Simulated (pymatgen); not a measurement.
# Replacing Sr by Ca in SrN₂: what the powder lines tell

SrN₂ in the tetragonal space group I4/mmm, with a = 3.812 Å and c = 6.283 Å. Kinematic patterns for Cu Kα radiation (1.5418 Å), with 10 %, 20 % and 50 % of the Sr atoms replaced at random by Ca. Each pattern is scaled to its strongest line.

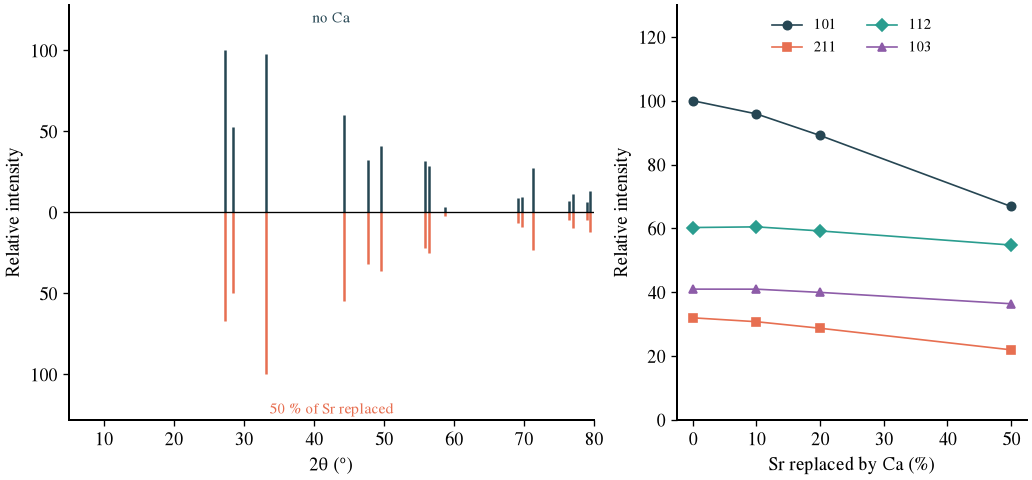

(101) at 27.37° changes most, from 100 % of the strongest line to 67 %. Ca has 20 electrons, Sr 38, so the site scatters X-rays less strongly, and lines in which it adds to or cancels the other atoms grow or fade. The cell was kept fixed, so the lines stay where they are; in a real solid solution the lattice constants would change too and shift them.

Unless a measurement is named, the values are calculated.

Measured cost of the runs behind these results (pymatgen, X-ray powder pattern, SrN2): 4 runs, 1 to 1.1 s each, on 1 thread of AMD EPYC 9R45 (Zen 5), shared host.
